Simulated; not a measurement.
# AlN2 (doublet): PBE, r2SCAN, PBE0, B3LYP, wB97M-V, B2PLYP, RPA-PBE over vertical spin and charge gaps, cc-pVTZ

Aim: run AlN2 (doublet) with these functionals over vertical spin and charge gaps, and hold them against the top wave-function level at the same points.

Method: cc-pVTZ, all electrons in the functionals, frozen cores in the correlation of double hybrids and RPA; program: unnamed code, Gaussian basis.

To be run: PBE, r2SCAN, PBE0, B3LYP, wB97M-V, B2PLYP, RPA-PBE, at charge 0, doublet; charge 0, quartet; charge 1, singlet; charge 1, triplet.

5 further runs of the same task are left out: 1 for a known fault of the program, 4 set aside as unsound or not needed.

## 1. The geometry

The geometry is a PBE0/def2-TZVP stationary point (not a proven minimum).

3 atoms, charge 0, spin multiplicity 2.

Atoms are counted from 1 here; the program's logs count them from 0.

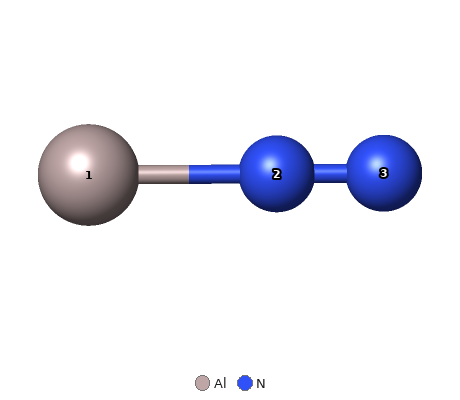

The geometry (aluminium light grey, nitrogen blue); atoms are numbered from 1 in the order of the file.

Coordinates:

```xyz
3
AlN2
Al    0.0000    0.0000    1.6971
N     0.0000    0.0000   -0.2852
N     0.0000    0.0000   -1.4119
```

No dispersion term is added; wB97M-V holds VV10 nonlocal correlation. B3LYP takes the VWN-RPA correlation.

The geometry shown and the zero of energy belong to the point charge 0, doublet. The yardstick, UCCSD(T), and other wave-function levels (R restricted, U unrestricted, valence and pair active spaces) come from earlier runs.

## 2. PBE, charge 0, doublet

File in.yaml:

```yaml
crystal:
  periodic: [false, false, false]
  atoms:
    - {symbol: Al, position_ang: [0.000000, 0.000000, 1.697108]}
    - {symbol: N, position_ang: [0.000000, 0.000000, -0.285214]}
    - {symbol: N, position_ang: [0.000000, 0.000000, -1.411894]}
basis:
  gaussian: {orbitals: cc-pVTZ}
magnetization: {spin_polarized: true, initial_magnetization: 1}
hamiltonian: {xc: {name: PBE}}
output: {orbitals: {seedname: orbitals}}
```

Command:

```sh
dft run in.yaml --threads 2 --pin off --events-out ev --progress --plain --max-ram 24576MiB --backend cuda --devices 0, --max-vram 18GiB
```

Log (excerpt; [...] marks lines left out):

```text
Functional definition: PBE
  name "PBE"
  cite "Perdew, Burke & Ernzerhof, Phys. Rev. Lett. 77, 3865 (1996) doi:10.1103/PhysRevLett.77.3865"
  parent pbe
[...]
623 factors; their error is unknown
[...]
mean field -9570.00162714 eV, -351.6910730172 hartree, gradient 1.3e-5 eV, S^2 0.755570; 2 other end points of the search recorded, 0 dependent functions left out
reference -9570.00165572 eV, -351.6910740675 hartree; 14, 13 occupied and 80, 81 virtual orbitals, 623 factors
Total energy: -9570.00165572 eV, -351.6910740675 hartree
```

Run time: 2.2 s. Hardware: 1 × H100 (card shared with other runs) with 2 threads of AMD EPYC 7R13, shared host; peak host memory 0.76 GiB.

From the report: ⟨S²⟩ of the determinant 0.756 (pure doublet: 0.75).

## 3. PBE, charge 0, quartet

Edit in.yaml of step 2 so:

```diff
@@ -8,3 +8,3 @@
   gaussian: {orbitals: cc-pVTZ}
-magnetization: {spin_polarized: true, initial_magnetization: 1}
+magnetization: {spin_polarized: true, initial_magnetization: 3}
 hamiltonian: {xc: {name: PBE}}
```

The command is unchanged.

Log (excerpt; [...] marks lines left out):

```text
Functional definition: PBE
  name "PBE"
  cite "Perdew, Burke & Ernzerhof, Phys. Rev. Lett. 77, 3865 (1996) doi:10.1103/PhysRevLett.77.3865"
  parent pbe
[...]
623 factors; their error is unknown
[...]
mean field -9567.93546147 eV, -351.6151428296 hartree, gradient 3.9e-5 eV, S^2 3.753125; 0 other end points of the search recorded, 0 dependent functions left out
reference -9567.93549305 eV, -351.6151439899 hartree; 15, 12 occupied and 79, 82 virtual orbitals, 623 factors
Total energy: -9567.93549305 eV, -351.6151439899 hartree
```

It took 4.6 s on 1 × H100 (card shared with other runs) with 2 threads of AMD EPYC 7R13, shared host; peak host memory 0.77 GiB.

From the report: ⟨S²⟩ of the determinant 3.753 (pure quartet: 3.75).

From charge 0, doublet: +47.6 kcal/mol.

## 4. PBE, charge 1, singlet

Edit in.yaml of step 3 so:

```diff
@@ -8,3 +8,3 @@
   gaussian: {orbitals: cc-pVTZ}
-magnetization: {spin_polarized: true, initial_magnetization: 3}
+total_charge: 1
 hamiltonian: {xc: {name: PBE}}
```

Command:

```sh
dft run in.yaml --threads 1 --pin off --events-out ev --progress --plain --max-ram 4096MiB --backend cpu
```

Log (excerpt; [...] marks lines left out):

```text
Functional definition: PBE
  name "PBE"
  cite "Perdew, Burke & Ernzerhof, Phys. Rev. Lett. 77, 3865 (1996) doi:10.1103/PhysRevLett.77.3865"
  parent pbe
[...]
623 factors; their error is unknown
[...]
mean field -9563.15479193 eV, -351.4394564641 hartree, gradient 1.2e-5 eV, S^2 0.000000; 2 other end points of the search recorded, 0 dependent functions left out
reference -9563.15482054 eV, -351.4394575159 hartree; 13, 13 occupied and 81, 81 virtual orbitals, 623 factors
Total energy: -9563.15482054 eV, -351.4394575159 hartree
```

It took 1.8 s on 1 thread of AMD EPYC 7R13, shared host.

From charge 0, doublet: +157.9 kcal/mol.

## 5. PBE, charge 1, triplet

Edit in.yaml of step 4 so:

```diff
@@ -9,2 +9,3 @@
 total_charge: 1
+magnetization: {spin_polarized: true, initial_magnetization: 2}
 hamiltonian: {xc: {name: PBE}}
```

Command:

```sh
dft run in.yaml --threads 2 --pin off --events-out ev --progress --plain --max-ram 24576MiB --backend cuda --devices 0, --max-vram 18GiB
```

Log (excerpt; [...] marks lines left out):

```text
Functional definition: PBE
  name "PBE"
  cite "Perdew, Burke & Ernzerhof, Phys. Rev. Lett. 77, 3865 (1996) doi:10.1103/PhysRevLett.77.3865"
  parent pbe
[...]
623 factors; their error is unknown
[...]
mean field -9560.80723757 eV, -351.3531854327 hartree, gradient 1.4e-5 eV, S^2 2.001523; 4 other end points of the search recorded, 0 dependent functions left out
reference -9560.80727325 eV, -351.3531867440 hartree; 14, 12 occupied and 80, 82 virtual orbitals, 623 factors
Total energy: -9560.80727325 eV, -351.3531867440 hartree
```

It took 3.9 s on 1 × H100 (card shared with other runs) with 2 threads of AMD EPYC 7R13, shared host; peak host memory 0.77 GiB.

From the report: ⟨S²⟩ of the determinant 2.002 (pure triplet: 2.00).

From charge 0, doublet: +212.0 kcal/mol.

## 6. r2SCAN, charge 0, doublet

File in.yaml:

```yaml
crystal:
  periodic: [false, false, false]
  atoms:
    - {symbol: Al, position_ang: [0.000000, 0.000000, 1.697108]}
    - {symbol: N, position_ang: [0.000000, 0.000000, -0.285214]}
    - {symbol: N, position_ang: [0.000000, 0.000000, -1.411894]}
basis:
  gaussian: {orbitals: cc-pVTZ}
magnetization: {spin_polarized: true, initial_magnetization: 1}
hamiltonian: {xc: {name: r2SCAN}}
output: {forces: true}
```

Launched as before.

Log:

```text
Functional definition: r2SCAN
  name "r2SCAN"
  cite "Furness, Kaplan, Ning, Perdew & Sun, J. Phys. Chem. Lett. 11, 8208 (2020) doi:10.1021/acs.jpclett.0c02405"
  cite "Furness, Kaplan, Ning, Perdew & Sun, J. Phys. Chem. Lett. 11, 9248 (2020) doi:10.1021/acs.jpclett.0c03077"
  parent r2scan
  parameter k0 = 0.174
  parameter k1 = 0.065
  parameter a1 = 4.9479
  exchange = r2scan_x(k0 = k0, k1 = k1, a1 = a1)
  correlation = r2scan_c
623 factors; their error is unknown
mean field evaluation 1: about -9569.9393 eV, gradient 3.0e1 eV
mean field evaluation 2: about -9550.8304 eV, gradient 6.5e1 eV
mean field evaluation 4: about -9573.3777 eV, gradient 1.6e1 eV
mean field evaluation 8: about -9574.4897 eV, gradient 1.2e-1 eV
mean field evaluation 16: about -9574.4769 eV, gradient 9.5e-4 eV
mean field evaluation 32: about -9573.4325 eV, gradient 4.3e0 eV
mean field -9574.47687556 eV, -351.8555353631 hartree, gradient 5.4e-5 eV, S^2 0.762417; 2 other end points of the search recorded, 0 dependent functions left out
the calculation of the forces begins
reference -9574.47688786 eV, -351.8555358154 hartree; 14, 13 occupied and 80, 81 virtual orbitals, 623 factors
Total energy: -9574.47688786 eV, -351.8555358154 hartree
Atom 0 at     0.000000     0.000000     1.697108 Å, force     0.000000     0.000000     0.072906 eV/Å
Atom 1 at     0.000000     0.000000    -0.285214 Å, force    -0.000000    -0.000000     0.495309 eV/Å
Atom 2 at     0.000000     0.000000    -1.411894 Å, force     0.000000     0.000000    -0.568215 eV/Å
Dipole moment:     0.000000     0.000000     0.059982 e Å
```

Run time: 3.5 s. Hardware: 1 × H100 (card shared with other runs) with 2 threads of AMD EPYC 7R13, shared host; peak host memory 0.78 GiB.

From the report: ⟨S²⟩ of the determinant 0.762 (pure doublet: 0.75).

## 7. r2SCAN, charge 0, quartet

Edit in.yaml of step 6 so:

```diff
@@ -8,4 +8,3 @@
   gaussian: {orbitals: cc-pVTZ}
-magnetization: {spin_polarized: true, initial_magnetization: 1}
+magnetization: {spin_polarized: true, initial_magnetization: 3}
 hamiltonian: {xc: {name: r2SCAN}}
-output: {forces: true}
```

The command is unchanged.

Log (excerpt; [...] marks lines left out):

```text
Functional definition: r2SCAN
  name "r2SCAN"
  cite "Furness, Kaplan, Ning, Perdew & Sun, J. Phys. Chem. Lett. 11, 8208 (2020) doi:10.1021/acs.jpclett.0c02405"
  cite "Furness, Kaplan, Ning, Perdew & Sun, J. Phys. Chem. Lett. 11, 9248 (2020) doi:10.1021/acs.jpclett.0c03077"
  parent r2scan
[...]
623 factors; their error is unknown
[...]
mean field -9572.72021017 eV, -351.7909791011 hartree, gradient 7.8e-5 eV, S^2 3.758927; 0 other end points of the search recorded, 0 dependent functions left out
reference -9572.72022288 eV, -351.7909795680 hartree; 15, 12 occupied and 79, 82 virtual orbitals, 623 factors
Total energy: -9572.72022288 eV, -351.7909795680 hartree
```

Run time: 3.4 s. Hardware: 1 × H100 (card shared with other runs) with 2 threads of AMD EPYC 7R13, shared host; peak host memory 0.79 GiB.

From the report: ⟨S²⟩ of the determinant 3.759 (pure quartet: 3.75).

From charge 0, doublet: +40.5 kcal/mol.

## 8. r2SCAN, charge 1, singlet

Edit in.yaml of step 7 so:

```diff
@@ -8,3 +8,3 @@
   gaussian: {orbitals: cc-pVTZ}
-magnetization: {spin_polarized: true, initial_magnetization: 3}
+total_charge: 1
 hamiltonian: {xc: {name: r2SCAN}}
```

Command:

```sh
dft run in.yaml --threads 1 --pin off --events-out ev --progress --plain --max-ram 4096MiB --backend cpu
```

Log (excerpt; [...] marks lines left out):

```text
Functional definition: r2SCAN
  name "r2SCAN"
  cite "Furness, Kaplan, Ning, Perdew & Sun, J. Phys. Chem. Lett. 11, 8208 (2020) doi:10.1021/acs.jpclett.0c02405"
  cite "Furness, Kaplan, Ning, Perdew & Sun, J. Phys. Chem. Lett. 11, 9248 (2020) doi:10.1021/acs.jpclett.0c03077"
  parent r2scan
[...]
623 factors; their error is unknown
[...]
mean field -9567.50159156 eV, -351.5991984045 hartree, gradient 3.8e-5 eV, S^2 0.000000; 2 other end points of the search recorded, 0 dependent functions left out
reference -9567.50160009 eV, -351.5991987180 hartree; 13, 13 occupied and 81, 81 virtual orbitals, 623 factors
Total energy: -9567.50160009 eV, -351.5991987180 hartree
```

It took 3.4 s on 1 thread of AMD EPYC 7R13, shared host.

From charge 0, doublet: +160.9 kcal/mol.

## 9. r2SCAN, charge 1, triplet

Edit in.yaml of step 8 so:

```diff
@@ -9,2 +9,3 @@
 total_charge: 1
+magnetization: {spin_polarized: true, initial_magnetization: 2}
 hamiltonian: {xc: {name: r2SCAN}}
```

Command:

```sh
dft run in.yaml --threads 2 --pin off --events-out ev --progress --plain --max-ram 24576MiB --backend cuda --devices 0, --max-vram 18GiB
```

Log (excerpt; [...] marks lines left out):

```text
Functional definition: r2SCAN
  name "r2SCAN"
  cite "Furness, Kaplan, Ning, Perdew & Sun, J. Phys. Chem. Lett. 11, 8208 (2020) doi:10.1021/acs.jpclett.0c02405"
  cite "Furness, Kaplan, Ning, Perdew & Sun, J. Phys. Chem. Lett. 11, 9248 (2020) doi:10.1021/acs.jpclett.0c03077"
  parent r2scan
[...]
623 factors; their error is unknown
[...]
mean field -9565.52210836 eV, -351.5264537384 hartree, gradient 4.8e-5 eV, S^2 2.004372; 4 other end points of the search recorded, 0 dependent functions left out
reference -9565.52212207 eV, -351.5264542424 hartree; 14, 12 occupied and 80, 82 virtual orbitals, 623 factors
Total energy: -9565.52212207 eV, -351.5264542424 hartree
```

It took 3 s on 1 × H100 (card shared with other runs) with 2 threads of AMD EPYC 7R13, shared host; peak host memory 0.79 GiB.

From the report: ⟨S²⟩ of the determinant 2.004 (pure triplet: 2.00).

From charge 0, doublet: +206.5 kcal/mol.

## 10. PBE0, charge 0, doublet

Edit in.yaml of step 9 so:

```diff
@@ -8,4 +8,4 @@
   gaussian: {orbitals: cc-pVTZ}
-total_charge: 1
-magnetization: {spin_polarized: true, initial_magnetization: 2}
-hamiltonian: {xc: {name: r2SCAN}}
+magnetization: {spin_polarized: true, initial_magnetization: 1}
+hamiltonian: {xc: {name: PBE0}}
+output: {forces: true, orbitals: {seedname: orbitals}}
```

Same command.

Log (excerpt; [...] marks lines left out):

```text
Functional definition: PBE0
  name "PBE0"
  cite "Adamo & Barone, J. Chem. Phys. 110, 6158 (1999) doi:10.1063/1.478522"
  cite "Perdew, Burke & Ernzerhof, Phys. Rev. Lett. 77, 3865 (1996) doi:10.1103/PhysRevLett.77.3865"
  parent pbe
[...]
641 factors; their error is unknown
[...]
mean field -9570.28040723 eV, -351.7013179965 hartree, gradient 3.9e-5 eV, S^2 0.759487; 1 other end points of the search recorded, 0 dependent functions left out
[...]
reference -9570.28042863 eV, -351.7013187830 hartree; 14, 13 occupied and 80, 81 virtual orbitals, 641 factors
Total energy: -9570.28042863 eV, -351.7013187830 hartree
Atom 0 at     0.000000     0.000000     1.697108 Å, force     0.000000    -0.000000     0.080962 eV/Å
Atom 1 at     0.000000     0.000000    -0.285214 Å, force    -0.000000     0.000000    -0.063115 eV/Å
Atom 2 at     0.000000     0.000000    -1.411894 Å, force     0.000000    -0.000000    -0.017847 eV/Å
Dipole moment:     0.000000     0.000000     0.101101 e Å
```

Wall time 3.9 s (1 × H100 (card shared with other runs) with 2 threads of AMD EPYC 7R13, shared host); peak host memory 0.79 GiB.

From the report: ⟨S²⟩ of the determinant 0.759 (pure doublet: 0.75).

## 11. PBE0, charge 0, quartet

Edit in.yaml of step 10 so:

```diff
@@ -8,4 +8,4 @@
   gaussian: {orbitals: cc-pVTZ}
-magnetization: {spin_polarized: true, initial_magnetization: 1}
+magnetization: {spin_polarized: true, initial_magnetization: 3}
 hamiltonian: {xc: {name: PBE0}}
-output: {forces: true, orbitals: {seedname: orbitals}}
+output: {orbitals: {seedname: orbitals}}
```

Same command.

Log (excerpt; [...] marks lines left out):

```text
Functional definition: PBE0
  name "PBE0"
  cite "Adamo & Barone, J. Chem. Phys. 110, 6158 (1999) doi:10.1063/1.478522"
  cite "Perdew, Burke & Ernzerhof, Phys. Rev. Lett. 77, 3865 (1996) doi:10.1103/PhysRevLett.77.3865"
  parent pbe
[...]
641 factors; their error is unknown
[...]
mean field -9568.18588222 eV, -351.6243456222 hartree, gradient 3.0e-5 eV, S^2 3.759422; 1 other end points of the search recorded, 0 dependent functions left out
reference -9568.18590609 eV, -351.6243464995 hartree; 15, 12 occupied and 79, 82 virtual orbitals, 641 factors
Total energy: -9568.18590609 eV, -351.6243464995 hartree
```

Wall time 3.4 s (1 × H100 (card shared with other runs) with 2 threads of AMD EPYC 7R13, shared host); peak host memory 0.79 GiB.

From the report: ⟨S²⟩ of the determinant 3.759 (pure quartet: 3.75).

From charge 0, doublet: +48.3 kcal/mol.

## 12. PBE0, charge 1, singlet

Edit in.yaml of step 11 so:

```diff
@@ -8,3 +8,3 @@
   gaussian: {orbitals: cc-pVTZ}
-magnetization: {spin_polarized: true, initial_magnetization: 3}
+total_charge: 1
 hamiltonian: {xc: {name: PBE0}}
```

Command:

```sh
dft run in.yaml --threads 1 --pin off --events-out ev --progress --plain --max-ram 4096MiB --backend cpu
```

Log (excerpt; [...] marks lines left out):

```text
Functional definition: PBE0
  name "PBE0"
  cite "Adamo & Barone, J. Chem. Phys. 110, 6158 (1999) doi:10.1063/1.478522"
  cite "Perdew, Burke & Ernzerhof, Phys. Rev. Lett. 77, 3865 (1996) doi:10.1103/PhysRevLett.77.3865"
  parent pbe
[...]
641 factors; their error is unknown
[...]
mean field -9563.49391525 eV, -351.4519190166 hartree, gradient 3.8e-5 eV, S^2 0.000000; 2 other end points of the search recorded, 0 dependent functions left out
reference -9563.49393679 eV, -351.4519198081 hartree; 13, 13 occupied and 81, 81 virtual orbitals, 641 factors
Total energy: -9563.49393679 eV, -351.4519198081 hartree
```

It took 2 s on 1 thread of AMD EPYC 7R13, shared host.

From charge 0, doublet: +156.5 kcal/mol.

[end of part 1 of 3]
